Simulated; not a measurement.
## Sensitivity of the G0W0 gap of Zr3N4 (I-43d)

A base run on Zr3N4 (I-43d), then changed inputs.

Main program and level: unnamed code; G0W0 on PBE, plane waves, PAW; PAW set soft_1.

### Step 1. The starting structure

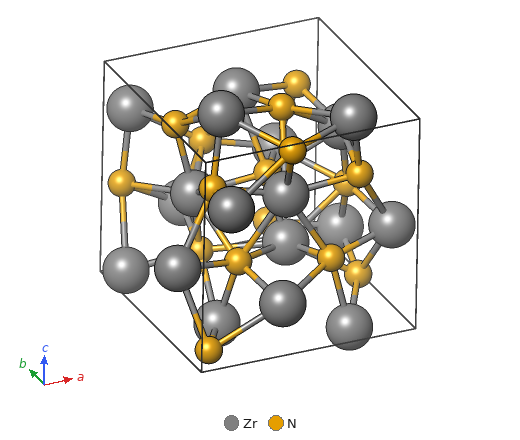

The cell as given, slightly off an axis (zirconium grey, nitrogen orange). This picture shows the conventional cell, with its axes. Some periodic images of atoms are drawn too.

Coordinates:

```cif
data_structure
_symmetry_space_group_name_H-M 'I-43d'
_symmetry_Int_Tables_number 220
_cell_length_a 6.7400
_cell_length_b 6.7400
_cell_length_c 6.7400
_cell_angle_alpha 90.000
_cell_angle_beta 90.000
_cell_angle_gamma 90.000
_cell_volume 306.18
loop_
_atom_site_label
_atom_site_type_symbol
_atom_site_symmetry_multiplicity
_atom_site_Wyckoff_symbol
_atom_site_fract_x
_atom_site_fract_y
_atom_site_fract_z
_atom_site_occupancy
Zr1 Zr 12 a 0.37500 0.00000 0.25000 1
N1 N 16 c 0.06300 0.06300 0.06300 1
```

The cell and positions come from the Crystallography Open Database and are kept as given unless a step says otherwise.

### Step 2. The base run: 2×2×2 mesh, 390 empty bands, screening to 108 eV, PAW set soft_1 files

G0W0 replaces the xc potential by the self-energy, built once from these orbitals. Only a window of levels is corrected, while the sums run over the empty bands that the input names. This step takes PAW set soft_1 files.

The input, input.yaml:

```yaml
crystal:
  lattice:
    - [-3.37, 3.37, 3.37]
    - [3.37, -3.37, 3.37]
    - [3.37, 3.37, -3.37]
  atoms:
    - { symbol: Zr, position: [0.25, 0.625, 0.375] }
    - { symbol: Zr, position: [0.375, 0.25, 0.625] }
    - { symbol: Zr, position: [0.75, 0.875, 0.125] }
    - { symbol: Zr, position: [0.125, 0.75, 0.875] }
    - { symbol: Zr, position: [0.625, 0.375, 0.25] }
    - { symbol: Zr, position: [0.875, 0.125, 0.75] }
    - { symbol: "N", position: [0.126, 0.126, 0.126] }
    - { symbol: "N", position: [0.874, 0.5, 0.0] }
    - { symbol: "N", position: [0.5, 0.0, 0.374] }
    - { symbol: "N", position: [0.0, 0.874, 0.5] }
    - { symbol: "N", position: [0.374, 0.5, 0.0] }
    - { symbol: "N", position: [0.626, 0.626, 0.626] }
    - { symbol: "N", position: [0.0, 0.374, 0.5] }
    - { symbol: "N", position: [0.5, 0.0, 0.874] }
kpoints:
  mp_grid: { grid: [2, 2, 2] }
hamiltonian:
  xc: pbe
  pseudopotentials: { kind: paw, paw: { folder: soft_1 } }
scf:
  occupations: { method: fixed }
gw:
  n_empty_bands: 390
  ecut_chi: 108
  qp_bands: [v4, c4]
  qp_kpoints: band_edges
  screening: { model: contour_deformation }
```

Launch:

```
$ dft run input.yaml --threads 2 --pin off --max-ram 73728MiB --backend cuda --events-out ev --progress --plain --runs-dir out --devices 1 --max-vram 13GiB
```

Numbers of over 12 decimals in the logs are rounded to 6 here.

Log:

```text
GPUs: using 1 of 1 available (devices: 1).
Engine: dft, x86_64-unknown-linux-gnu
Pseudopotentials: kind: paw
Pseudopotential: Zr, paw, valence charge 12, recommended cutoff 420 eV (normal), soft_1/Zr.paw
Pseudopotential: N, paw, valence charge 5, recommended cutoff 420 eV (normal), soft_1/N.paw
Functional definition: PBE
  parameter kappa = 0.804
  parameter beta = 0.066725
  exchange = pbe_x(kappa = kappa, mu = beta*pi^2/3)
  correlation = pbe_c(beta = beta)
device memory: the entry about to start is reckoned to put 2.4 GiB on a device that reports 66.9 GiB free (of which the cap on the GPU budget leaves the run 13.0 GiB)
GPU FFT provider: cuFFT
GPU libraries: cuBLAS 13.8.2, cuFFT 12.4.0, cuSOLVER 12.3.4
Crystal: 14 atoms, lattice volume = 153.091 Å³
Basis set: ecut = 420 eV, 3043 PW (Γ)
Bands: 70, of which v1, the nominal top of the filled ones, is band 56 counted from 1 (55 counted from 0)
Symmetry: 24 space group operations
Space group: I-43d (ITA 220), of the structure as read, at distance tolerance 5.3e-5 Å
k-points: 3 of 8
Non-local potential: Zr, projectors of the file, l = 0: 3, l = 1: 2, l = 2: 2, l = 3: 1
Non-local potential: N, projectors of the file, l = 0: 2, l = 1: 2, l = 2: 1
PAW form: soft (Blöchl's): semilocal exchange-correlation on the pseudo side does not see the compensation charge
PAW one-centre angular grid: Zr, 590 points (default); XC on 64 Gauss nodes
PAW one-centre angular grid: N, 110 points (default); XC on 64 Gauss nodes
Initial density: superposition of atomic densities (chi_scale 0.1, normalization cell, long waves kept (reshape's long-wave potential 0.00 eV rms))
Initial wavefunctions: pseudopotential atomic-orbital guess
GPU buffer pool allocated for 64000 grid points (all kernels)
GPU transforms: local potential and band sums: pruned to the plane-wave sphere, on 40×40×40
Functional: x = pbe(κ = 0.804, μ = 0.219515), c = pbe(β = 0.066725)
SCF iter   1: F=—  HF=-28197.855733 eV  |F-HF|=—  |Δ(HF+E_count)|=         —  Δρ=7.55e-2  dr2=1.05e1  ethr=3.10e-3  ⟨swp⟩=4.0  Hψ=668  notcnv=0  defer=25
preconditioner: auto → Resta (q_TF=auto, 2.590 Å⁻¹)  ε∞=4.1  [insulator: Δε(μ)=1.594 eV  Ē_g=16.976 eV  n_scr=42 (ndim 8)  ℏωp=30.0 eV  f_vac=0.000  ε∞_Penn≈4.1]
SCF iter   2: F=—  HF=-28195.903484 eV  |F-HF|=—  |Δ(HF+E_count)|=    1.95e0  Δρ=3.80e-2  dr2=1.09e0  ethr=3.10e-3  ⟨swp⟩=2.7  Hψ=361  notcnv=0  defer=26
SCF iter   3: F=—  HF=-28195.813878 eV  |F-HF|=—  |Δ(HF+E_count)|=   8.96e-2  Δρ=1.84e-2  dr2=2.86e-1  ethr=9.73e-4  ⟨swp⟩=2.0  Hψ=269  notcnv=0  defer=30
SCF iter   4: F=—  HF=-28195.832660 eV  |F-HF|=—  |Δ(HF+E_count)|=   1.88e-2  Δρ=5.83e-3  dr2=3.01e-2  ethr=2.55e-4  ⟨swp⟩=2.0  Hψ=195  notcnv=0  defer=32
[...]
NSCF: frozen V_eff on 3 k-points
G₀W₀ screening: q 1/3
[... further progress lines ...]
device memory: the entry about to start is reckoned to put 1.0 GiB on a device that reports 50.2 GiB free (of which the cap on the GPU budget leaves the run 13.0 GiB)
NSCF: frozen V_eff on 1 k-points
SCF converged after 8 iterations
Free energy (F): -28195.837629 eV
Harris-Foulkes:  -28195.837629 eV  (|F-HF|=8.91e-10)
Internal energy: -28195.837629 eV  (E = F + TS)
E sigma→0 (E₀):  -28195.837629 eV
Fermi energy:    16.199450 eV
--- Per-component energies (eV) ---
  E_band       = -89.960801
  E_kinetic    = 2944.697358
  E_local      = -3616.092834  (includes V_loc(G=0)·N_el)
  E_nonlocal   = 716.076803
  E_hartree    = 1154.106674
  E_xc         = -1419.379691
  E_vxc        = -1720.474322  (∫ρ·V_xc dr)
  E_paw        = -18802.787959  (= ΣΔE_a)
  E_vpaw       = -722.388697  (= ΣTr[D̂ρ^β])
  E_aug_tail   = 0.006330  (compensation charges beyond the density's cutoff)
  E_ewald      = -9172.464309
  E_smearing   = -0.000000  (= −TS)
  E_closure    = 0.000000  (closes the sum)
  Σ components = -28195.837629   (vs F -28195.837629, Δ=0.00e0)
--- Band table (eV) ---
  k-point 0: bands = [... 52 lower, 14.9539, 16.1994, 16.1994, 16.1994, 16.8888, 16.8888, 17.7017, 17.7017, ... 10 higher]
  k-point 1: bands = [... 52 lower, 14.6718, 14.6718, 15.2936, 15.2936, 18.4568, 18.4568, 18.5408, 18.5408, ... 10 higher]
  k-point 2: bands = [... 52 lower, 15.6443, 15.6443, 15.6443, 15.6443, 19.6007, 19.6007, 19.6007, 19.6007, ... 10 higher]
--- G₀W₀: contour deformation, 7 samples at zero and on the imaginary axis and 1 off it, 8 q-points, 390 empty bands' worth ---
  eigenvalues of the whole cell's RPA ε∞ on this k-mesh (on a slab, of 1 + 4πα/V) = 12.7583, 12.7583, 12.7583; static W/v taken at q = 0 is 0.078380
  bands read: the sum over 446 bands ends inside a degenerate multiplet in 2 slots, whose members it reads at an even weight; the widest, k=2: bands 445 to 450 (counted from 1) at 2/6 each
  gw.qp_kpoints: band_edges: 3 of 3 stored k-points solved, in 1 pass; an edge of the gap read off the rows below is read off those points alone
    ik  band        ε_KS         Σx   Σc(E_QP)       V_xc       Z   E_QP_lin       E_QP  E_QP is
     0    53     14.9539   -21.1419     3.2626   -17.8441  0.7463    14.9187    14.9187  root
     0    54     16.1994   -21.3367     2.8888   -18.5432  0.7530    16.2946    16.2948  root
     0    55     16.1994   -21.3367     2.8888   -18.5432  0.7530    16.2946    16.2948  root
     0    56     16.1994   -21.3367     2.8888   -18.5432  0.7530    16.2946    16.2948  root
     0    57     16.8888   -10.8865    -4.6328   -16.0250  0.7900    17.3983    17.3945  root
     0    58     16.8888   -10.8865    -4.6328   -16.0250  0.7900    17.3983    17.3945  root
     0    59     17.7017   -11.1857    -4.8396   -16.5955  0.7862    18.2774    18.2720  root
     0    60     17.7017   -11.1857    -4.8396   -16.5955  0.7862    18.2774    18.2720  root
[...]
2    57     19.6007   -12.3839    -4.9710   -18.0410  0.7602    20.2996    20.2867  root
     2    58     19.6007   -12.3839    -4.9710   -18.0410  0.7602    20.2996    20.2867  root
     2    59     19.6007   -12.3839    -4.9710   -18.0410  0.7602    20.2996    20.2867  root
     2    60     19.6007   -12.3839    -4.9710   -18.0410  0.7602    20.2996    20.2867  root
```

The job ended after 7.2 s (1 × NVIDIA H100 80GB HBM3 (shared by 6 runs) with 2 threads of AMD EPYC 7R13 (Zen 3), shared host; peak memory 1.2 GiB; 5.8 s of CPU time).

Numbers from this step:

| Item | Value |
| --- | --- |
| bands summed | 446 |
| RPA ε∞ on this mesh (eigenvalues) | 12.76, 12.76, 12.76 |
| plane waves in the screening matrix | 381 |
| q-points in the mesh | 8 |
| G0W0 gap on the mesh | 1.100 eV |
| k of the valence top | 0, 0, 0 |
| k of the conduction bottom | 0, 0, 0 |
| starting gap on the mesh | 0.6894 eV |
| Z at the valence top | 0.7530 |
| Z at the conduction bottom | 0.7900 |
| least direct G0W0 gap on the computed points | 1.100 eV |

The gap on the mesh goes from 0.69 eV to 1.10 eV, a correction of +0.41 eV. Between the two edge states, bare exchange in place of the xc potential would open the gap by 7.93 eV, and correlation takes back 7.52 eV.

### Step 3. Variant: fewer bands

Edit input.yaml of step 2 so:

```diff
@@ -28,4 +28,4 @@
 gw:
-  n_empty_bands: 390
-  ecut_chi: 108
+  n_empty_bands: 115
+  ecut_chi: 60
   qp_bands: [v4, c4]
```

Log:

```text
GPUs: using 1 of 1 available (devices: 1).
[...]
GPU FFT provider: cuFFT
GPU libraries: cuBLAS 13.8.2, cuFFT 12.4.0, cuSOLVER 12.3.4
Crystal: 14 atoms, lattice volume = 153.091 Å³
Basis set: ecut = 420 eV, 3043 PW (Γ)
Bands: 70, of which v1, the nominal top of the filled ones, is band 56 counted from 1 (55 counted from 0)
Symmetry: 24 space group operations
[...]
k-points: 3 of 8
[...]
GPU buffer pool allocated for 64000 grid points (all kernels)
[...]
SCF iter   1: F=—  HF=-28197.855733 eV  |F-HF|=—  |Δ(HF+E_count)|=         —  Δρ=7.55e-2  dr2=1.05e1  ethr=3.10e-3  ⟨swp⟩=4.0  Hψ=668  notcnv=0  defer=25
[...]
SCF iter   8: F=-28195.837629 eV  HF=-28195.837629 eV  |F-HF|=8.91e-10  |Δ(HF+E_count)|=   1.32e-8  Δρ=1.89e-6  dr2=3.37e-9  ethr=8.93e-11  ⟨swp⟩=9.3  Hψ=702  notcnv=0
SCF 1 converged in 8 iterations: F = -28195.837629 eV  dr2 = 3.37e-9
[...]
NSCF: frozen V_eff on 3 k-points
[...]
G₀W₀ screening: q 1/3
[... further progress lines ...]
[...]
SCF converged after 8 iterations
Free energy (F): -28195.837629 eV
[...]
Internal energy: -28195.837629 eV  (E = F + TS)
E sigma→0 (E₀):  -28195.837629 eV
Fermi energy:    16.199450 eV
[...]
--- Band table (eV) ---
  k-point 0: bands = [... 52 lower, 14.9539, 16.1994, 16.1994, 16.1994, 16.8888, 16.8888, 17.7017, 17.7017, ... 10 higher]
  k-point 1: bands = [... 52 lower, 14.6718, 14.6718, 15.2936, 15.2936, 18.4568, 18.4568, 18.5408, 18.5408, ... 10 higher]
  k-point 2: bands = [... 52 lower, 15.6443, 15.6443, 15.6443, 15.6443, 19.6007, 19.6007, 19.6007, 19.6007, ... 10 higher]
[...]
0    53     14.9539   -21.1419     3.7890   -17.8441  0.7539    15.4414    15.4451  root
     0    54     16.1994   -21.3367     3.4736   -18.5432  0.7614    16.8741    16.8795  root
     0    55     16.1994   -21.3367     3.4736   -18.5432  0.7614    16.8741    16.8795  root
     0    56     16.1994   -21.3367     3.4736   -18.5432  0.7614    16.8741    16.8795  root
     0    57     16.8888   -10.8865    -4.0892   -16.0250  0.7956    17.9556    17.9381  root
     0    58     16.8888   -10.8865    -4.0892   -16.0250  0.7956    17.9556    17.9381  root
     0    59     17.7017   -11.1857    -4.2760   -16.5955  0.7921    18.8577    18.8355  root
     0    60     17.7017   -11.1857    -4.2760   -16.5955  0.7921    18.8577    18.8355  root
[...]
2    57     19.6007   -12.3839    -4.3660   -18.0410  0.7675    20.9268    20.8918  root
     2    58     19.6007   -12.3839    -4.3660   -18.0410  0.7675    20.9268    20.8918  root
     2    59     19.6007   -12.3839    -4.3660   -18.0410  0.7675    20.9268    20.8918  root
     2    60     19.6007   -12.3839    -4.3660   -18.0410  0.7675    20.9268    20.8918  root
```

Run time: 5.6 s. Hardware: 1 × NVIDIA H100 80GB HBM3 (shared by 6 runs) with 2 threads; peak memory 1.1 GiB.

Against the base:

```
              setting  base  variant
          empty bands   390      115
screening cutoff (eV)   108       60
```

```
                                    quantity  variant   base
                    starting gap on the mesh    0.689  0.689
                        G0W0 gap on the mesh    1.059  1.100
least direct G0W0 gap on the computed points    1.059  1.100
                        Z at the valence top    0.761  0.753
                  Z at the conduction bottom    0.796  0.790
```

[end of part 1 of 2]

[Paths, hosts, dates, memory and timing lines, banners, echoed tables and standing remarks are left out of the program output.]

[Logs are printed without paths, hosts, clocks, repeated set-up lines and the standing remarks that a program may print on its own settings, such as how far it seeks lower states.]

[Runs of the session that timed out or met a known fault of the program may be left out.]

[Cells called generated may have been cut or substituted from an entry of the Crystallography Open Database or the Materials Project.]

[Hosts, paths, dates, database ids (printed as entryN), source tags and the programs' standing remarks are cut or masked in the printed files.]
